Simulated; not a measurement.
**Single-point calculation of BaAlSiH**

The run: single-point calculation of BaAlSiH (P3m1, 4 atoms in the cell). Method and program: DFT, PBEsol, all-electron LAPW, no spin polarisation.

The structure derives from a Materials Project entry. Figures and captions count atoms from 1; the log counts them from 0 in places.

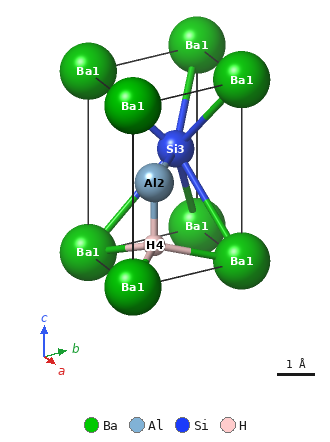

**Figure 1.** The structure as given in the input (ball-and-stick view of the cell of the calculation, seen slightly off an axis; atoms are numbered from 1 in the order of the input). An atom can appear more than once, as a periodic image.

The input
```yaml
crystal:
  lattice:
    - [4.29907459865, 0.0, 0.0]
    - [-2.14953729933, 3.7231078152, 0.0]
    - [0.0, 0.0, 5.07456967172]
  atoms:
    - { symbol: Ba, position: [0.0, 0.0, 0.004849397014] }
    - { symbol: Al, position: [0.666666666667, 0.333333333333, 0.468926197853] }
    - { symbol: Si, position: [0.333333333333, 0.666666666667, 0.54446924074] }
    - { symbol: H, position: [0.666666666667, 0.333333333333, 0.124656164392] }
kpoints:
  mp_grid: { grid: [6, 6, 4] }
scf:
  occupations: { method: fixed }
  lower_state_search: "off"
hamiltonian:
  xc: pbesol
  pseudopotentials: { kind: all_electron, lapw: { basis_error: 0.001 } }
output:
  forces: true
  stress: true
  eigenvalues: true
  eigenstates:
    nscf_kmesh: { grid: [10, 10, 6] }
    de_dk: true
    e_range: [-9, 10.66638789662]
  optics:
    e_range: [0, 20]
    de: 0.2
    sigma: 0.2
    bands: { spectra_wanted_up_to: 20 }
    nscf_kmesh: { grid: [10, 10, 6] }
checkpoint:
  write: ck
  write_wavefunctions: false
basis:
  xc_grid: 1
```

Launch command:
```bash
dft run input.yaml --threads 2 --pin off --max-ram 6144MiB --backend cpu --events-out ev --progress --plain --runs-dir out
```

Log
```
LAPW: plane waves up to 8.732 Å⁻¹, error target 1.0e-3 eV per atom; small_component_spin mean_spin; H in spheres of 0.657 Å, 1 of its electrons in bands, Dirac shells []; Al in spheres of 1.090 Å, 11 of its electrons in bands, Dirac shells []; Si in spheres of 1.277 Å, 12 of its electrons in bands, Dirac shells []; Ba in spheres of 1.277 Å, 28 of its electrons in bands, Dirac shells [] (how accurate: hamiltonian.pseudopotentials.lapw.basis_error, Limitations)
Engine: dft, x86_64-unknown-linux-gnu
Pseudopotentials: kind: all_electron
Pseudopotential: Ba, LAPW, valence charge 28, lapw/all_electron/scalar/gaussian/Ba, Koelling and Harmon's equation, gaussian nucleus
Pseudopotential: Al, LAPW, valence charge 11, lapw/all_electron/scalar/gaussian/Al, Koelling and Harmon's equation, gaussian nucleus
Pseudopotential: Si, LAPW, valence charge 12, lapw/all_electron/scalar/gaussian/Si, Koelling and Harmon's equation, gaussian nucleus
Pseudopotential: H, LAPW, valence charge 1, lapw/all_electron/scalar/gaussian/H, Koelling and Harmon's equation, gaussian nucleus
Functional definition: PBEsol
  exchange = pbesol_x
  correlation = pbesol_c
davidson cushion auto → on  (no smearing: the cushion is to keep the highest requested band from converging to the state above it; pin scf.eigensolver.cushion to override)
Crystal: 4 atoms, lattice volume = 81.223 Å³
Basis set: ecut = 290.47259880737425 eV, 909 PW (Γ), exchange–correlation at level 1
Bands: 32, of which v1, the nominal top of the filled ones, is band 26 counted from 1 (25 counted from 0)
Symmetry: 6 space group operations
Space group: P3m1 (ITA 156), of the structure as read, at distance tolerance 4.3e-5 Å
k-points: 24 of 144 (time reversal used)
Non-local potential: Ba, projectors of the file, none
Non-local potential: Al, projectors of the file, none
Non-local potential: Si, projectors of the file, none
Non-local potential: H, projectors of the file, none
Initial density: superposition of atomic densities (chi_scale 0.1, normalization cell, long waves kept (reshape's long-wave potential 0.00 eV rms))
Initial wavefunctions: plane waves of lowest kinetic energy (no species holds an atomic orbital)
Functional: x = pbesol(κ = 0.804, μ = 0.12345679012345678), c = pbesol(β = 0.046)
iter 1 solved again at ethr=2.67e-3 eV; its pass at ethr=1.00e-1 eV (dr2=1.39e0 eV) is discarded
SCF iter   1: F=—  HF=-235776.017391 eV  |F-HF|=—  |Δ(HF+E_count)|=         —  Δρ=3.60e-2  dr2=1.39e0  ethr=2.67e-3  ⟨swp⟩=2.0  Hψ=5368  notcnv=0
preconditioner: auto → Resta (q_TF=auto, 2.533 Å⁻¹)  ε∞=3.4  [insulator: Δε(μ)=1.142 eV  Ē_g=10.639 eV  n_scr=22 (ndim 8)  ℏωp=16.5 eV  f_vac=0.000  ε∞_Penn≈3.4]
SCF iter   2: F=—  HF=-235775.602007 eV  |F-HF|=—  |Δ(HF+E_count)|=   4.15e-1  Δρ=1.82e-2  dr2=3.66e-1  ethr=2.67e-3  ⟨swp⟩=3.0  Hψ=2460  notcnv=0
iter 3 solved again at ethr=2.11e-5 eV; its pass at ethr=7.05e-4 eV (dr2=1.10e-2 eV) is discarded
SCF iter   3: F=—  HF=-235775.490887 eV  |F-HF|=—  |Δ(HF+E_count)|=   1.11e-1  Δρ=3.15e-3  dr2=1.10e-2  ethr=2.11e-5  ⟨swp⟩=2.3  Hψ=4293  notcnv=0
SCF iter   4: F=—  HF=-235775.492182 eV  |F-HF|=—  |Δ(HF+E_count)|=         —  Δρ=6.61e-4  dr2=6.10e-4  ethr=2.11e-5  ⟨swp⟩=3.0  Hψ=2528  notcnv=0
the basis was enlarged: its passes take 219.9 KiB over the memory plan, 2 of 2 planned eigensolver slots
SCF iter   5: F=—  HF=-235775.491632 eV  |F-HF|=—  |Δ(HF+E_count)|=   5.49e-4  Δρ=2.32e-4  dr2=6.20e-5  ethr=1.17e-6  ⟨swp⟩=3.5  Hψ=2639  notcnv=0
SCF iter   6: F=—  HF=-235775.491657 eV  |F-HF|=—  |Δ(HF+E_count)|=   2.47e-5  Δρ=7.24e-5  dr2=5.90e-6  ethr=1.19e-7  ⟨swp⟩=3.0  Hψ=2632  notcnv=0
SCF iter   7: F=—  HF=-235775.491654 eV  |F-HF|=—  |Δ(HF+E_count)|=   2.37e-6  Δρ=2.34e-5  dr2=6.25e-7  ethr=1.13e-8  ⟨swp⟩=3.1  Hψ=2604  notcnv=0
SCF iter   8: F=—  HF=-235775.491655 eV  |F-HF|=—  |Δ(HF+E_count)|=   1.97e-8  Δρ=6.40e-6  dr2=3.91e-8  ethr=1.20e-9  ⟨swp⟩=3.0  Hψ=2606  notcnv=0
SCF iter   9: F=—  HF=-235775.491655 eV  |F-HF|=—  |Δ(HF+E_count)|=  6.69e-10  Δρ=1.71e-6  dr2=3.05e-9  ethr=7.52e-11  ⟨swp⟩=3.2  Hψ=2580  notcnv=0
SCF iter  10: F=—  HF=-235775.491655 eV  |F-HF|=—  |Δ(HF+E_count)|=   3.70e-9  Δρ=6.03e-7  dr2=3.91e-10  ethr=5.86e-12  ⟨swp⟩=3.0  Hψ=2529  notcnv=0
SCF iter  11: F=—  HF=-235775.491655 eV  |F-HF|=—  |Δ(HF+E_count)|=  8.44e-10  Δρ=1.48e-7  dr2=2.40e-11  ethr=5.04e-12 (applied; sched 1.00e-12)  ⟨swp⟩=2.0  Hψ=2400  notcnv=0
SCF iter  12: F=-235775.491655 eV  HF=-235775.491655 eV  |F-HF|=2.33e-10  |Δ(HF+E_count)|=    0.00e0  Δρ=3.98e-8  dr2=1.92e-12  ethr=5.04e-12 (applied; sched 1.00e-12)  ⟨swp⟩=2.0  Hψ=2400  notcnv=0
SCF 1 converged in 12 iterations: F = -235775.491655 eV  dr2 = 1.92e-12
```

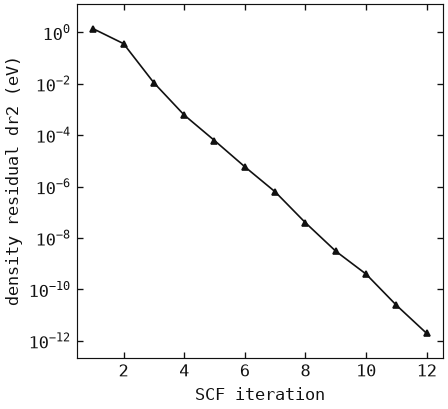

**Figure 2.** Convergence of the self-consistent field: density residual dr2 against the SCF iteration. The residual falls at every step.

```
NSCF: frozen V_eff on 72 k-points
the basis was enlarged: its passes take 1.3 MiB over the memory plan, 2 of 2 planned eigensolver slots
NSCF: frozen V_eff on 1 k-points
NSCF: frozen V_eff on 1 k-points
NSCF: frozen V_eff on 72 k-points
SCF converged after 12 iterations
Free energy (F): -235775.491655 eV
Harris-Foulkes:  -235775.491655 eV  (|F-HF|=2.33e-10)
Internal energy: -235775.491655 eV  (E = F + TS)
E sigma→0 (E₀):  -235775.491655 eV
Fermi energy:    9.354320 eV
--- Per-component energies (eV) ---
  E_band       = -3407.080259
  E_kinetic    = 250287.053966
  E_xc         = -6363.073259
  E_electrostatic = -479699.472362  (all electrons and nuclei)
  E_smearing   = -0.000000  (= −TS)
  E_closure    = 0.000000  (closes the sum)
  E_atoms      = -235758.200508  (free atoms, spherical and without spin; not in F)
  Σ components = -235775.491655   (vs F -235775.491655, Δ=0.00e0)
  Basis errors (estimates in eV, not in F): energy 4.1e-4 per atom: plane waves 3.8e-4 (2.3e-4 summed), levels above the bands 0.0e0, relativity 2.5e-8, radial functions 3.3e-5, core shells 1.3e-9; eigenvalues (radial functions only) 1.0e-5; not estimated: angular momenta, meshes, grids; target (lapw.basis_error) 1.0e-3; muffin-tin radii H 0.657 Å, Al 1.090 Å, Si 1.277 Å, Ba 1.277 Å
--- Forces (eV/Å), atoms counted from 1 ---
  atom   1  Ba     0.00000000    -0.00000000    -0.00146090
  atom   2  Al     0.00000000    -0.00000000    -0.00318991
  atom   3  Si    -0.00000000     0.00000000    -0.00717039
  atom   4  H     -0.00000000     0.00000000     0.01182112
  max |Σ_I F_I| component: 8.08e-8 eV/Å
--- Stress (GPa, compression-positive) ---
        0.004715      -0.000000       0.000000
       -0.000000       0.004715       0.000000
        0.000000       0.000000      -0.127572
  P = ⅓ Tr σ = -0.0394 GPa (-0.394 kbar)
--- Band table (eV; the first three rows and the last of 24) ---
  k-point 0: bands = ["-227.1781", "-164.4006", "-164.3911", "-164.3911", "-123.2520", "-93.0893", "-79.5303", "-79.5303", "-79.5125", "-73.3288", "-73.3241", "-73.3241", "-73.3171", "-73.3171", "-54.7821", "-54.7587", "-54.7587", "-17.6813", "-3.1115", "-2.6939", "-2.6939", "0.5018", "5.3497", "8.6326", "8.7481", "8.7481", "10.6295", "12.3874", "12.3874", "13.6366", "13.6366", "13.9084"]
  k-point 1: bands = ["-227.1781", "-164.4006", "-164.3911", "-164.3911", "-123.2520", "-93.0893", "-79.5303", "-79.5303", "-79.5125", "-73.3288", "-73.3241", "-73.3241", "-73.3171", "-73.3171", "-54.7821", "-54.7587", "-54.7587", "-17.6789", "-3.2919", "-2.6879", "-2.6879", "0.9805", "4.8124", "8.9110", "8.9110", "8.9514", "10.9507", "11.5102", "11.5102", "12.6188", "12.6188", "12.9665"]
  k-point 2: bands = ["-227.1781", "-164.4006", "-164.3911", "-164.3911", "-123.2520", "-93.0893", "-79.5303", "-79.5303", "-79.5125", "-73.3288", "-73.3241", "-73.3241", "-73.3171", "-73.3171", "-54.7821", "-54.7587", "-54.7587", "-17.6765", "-3.4487", "-2.6819", "-2.6819", "1.5485", "4.1903", "9.1146", "9.1146", "9.3543", "11.0551", "11.0551", "11.2333", "11.8947", "11.8947", "12.5535"]
  k-point 23: bands = ["-227.1781", "-164.4006", "-164.3911", "-164.3911", "-123.2520", "-93.0893", "-79.5303", "-79.5303", "-79.5125", "-73.3288", "-73.3240", "-73.3240", "-73.3171", "-73.3171", "-54.7821", "-54.7588", "-54.7587", "-17.6141", "-3.2783", "-3.1174", "-3.0694", "2.5283", "3.5240", "6.3756", "7.1154", "8.9118", "12.4543", "13.4618", "13.8299", "14.2008", "14.4692", "14.6332"]
--- Fermi surface from the table of eigenstates not read: on its mesh, or on one of the eight of every second point, the electrons fill whole bands (an insulator's do; a metal wants a denser output.eigenstates.nscf_kmesh) ---
```

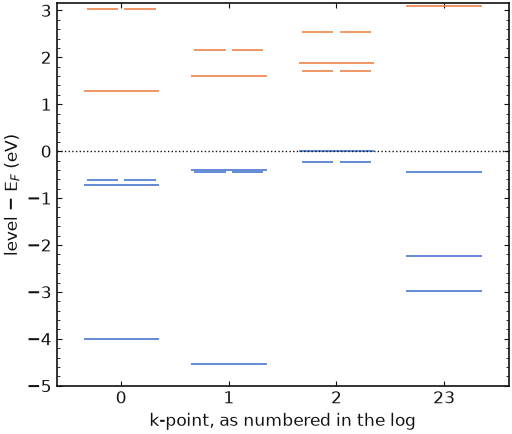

**Figure 3.** Kohn–Sham levels near the Fermi level (dotted) at the few k-points that the log prints; levels within 0.02 eV of each other stand side by side. Among these points the highest filled and lowest empty levels are 1.28 eV apart; the gap on the full mesh, 0.71 eV, has an edge at a point that isn't printed.

Key numbers

```csv
quantity,value
outcome,converged
space group (tolerance 0.01 Å),P3m1 (156)
electrons in bands (core shells apart),52
free energy,−235775.4917 eV
Fermi energy,9.354 eV
gap on the k-point mesh,0.71 eV
pressure,−0.04 GPa
largest force (length of the vector),0.012 eV/Å
hardware,"2 threads of AMD EPYC (Zen 5), 32 GiB of memory available, shared host"
wall time,45 s (CPU time 89 s)
peak memory,0.61 GiB
```

Settings chosen away from the usual ones: scf.lower_state_search = "off", basis.xc_grid = 1.
